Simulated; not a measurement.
# Relaxation around Al on the Ti site in K₂TiF₆

Al on the Ti site in K₂TiF₆, a crystal with space group P3̄m1: charge state −1, in a supercell of 54 atoms. The atoms were relaxed with r²SCAN.

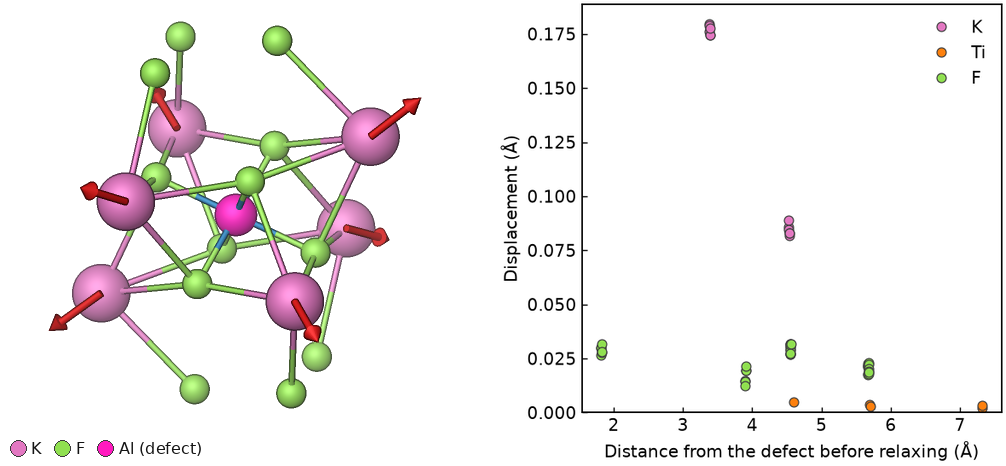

Left: the surroundings of the defect before relaxing, with arrows 8 times as long as the displacements. Right: how far each other atom moves.

The nearest neighbours of the Al atom are six F. Their distance from it shrinks from 1.82 to 1.80 Å on average. The largest displacement of another atom is 0.18 Å; beyond 4.6 Å, half the shortest distance between a defect and its periodic image, no atom moves by more than 0.03 Å.

Run time: 7 min on 4 threads of Arm Neoverse V1, shared host (relaxation of atoms, from a saved state, r2SCAN, spin-polarised, K12Ti5AlF36, 54 atoms, charge -1, k-mesh 1×1×1, cutoff 500 eV). The earlier runs whose files it reads are not counted.
